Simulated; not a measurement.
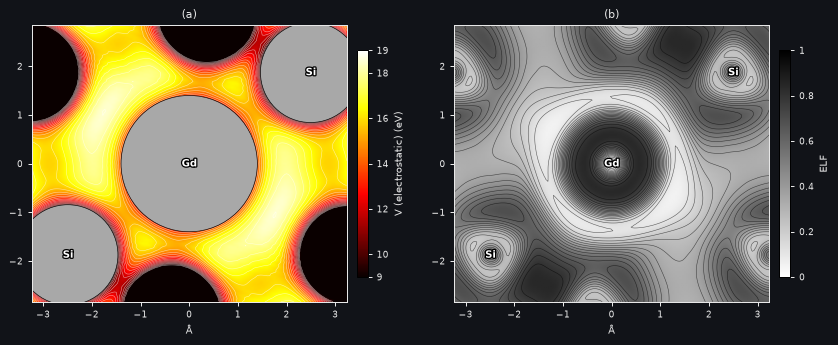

The picture shows: GdSi2Rh2. (a) electrostatic potential (local pseudopotential plus Hartree) felt by an electron; (b) electron localisation function on the (11̄0) plane of the calculation cell. Grey discs cover the atomic cores in the potential map.

Space group I4/mmm; a structure from a database of computed crystals, not necessarily the ambient phase; computed pressure about 2 GPa in this cell.

Theory: Kohn-Sham DFT of a periodic cell, PBE, spin-orbit coupling, built-in PAW.

In a PAW calculation such maps are meaningful between the atoms, not at the nuclei.

Question: What do the fields say about this system?

Answer: Atoms in the plane: Gd and Si. Gd–Si (3.12 Å): the ELF peaks at about 0.65 in the valence shell of Si, 1.0 Å from its nucleus, and drops to about 0.10 between the two atoms. The features right at Gd lie inside the PAW spheres, where the map follows smoothed inner orbitals and isn't to be read closely. Outside the cores the potential energy rises away from the atoms and is highest about 1.7 Å from the nearest atoms; its zero is arbitrary.

Time and hardware: the PBE band structure with spin-orbit coupling behind this (5 atoms in its input) took 3.6 min (wall time) on 2 threads of Intel Xeon Platinum 8488C (Sapphire Rapids), with a peak memory of 1.5 GiB. The host was shared, so the time is rough. The program was a development build.
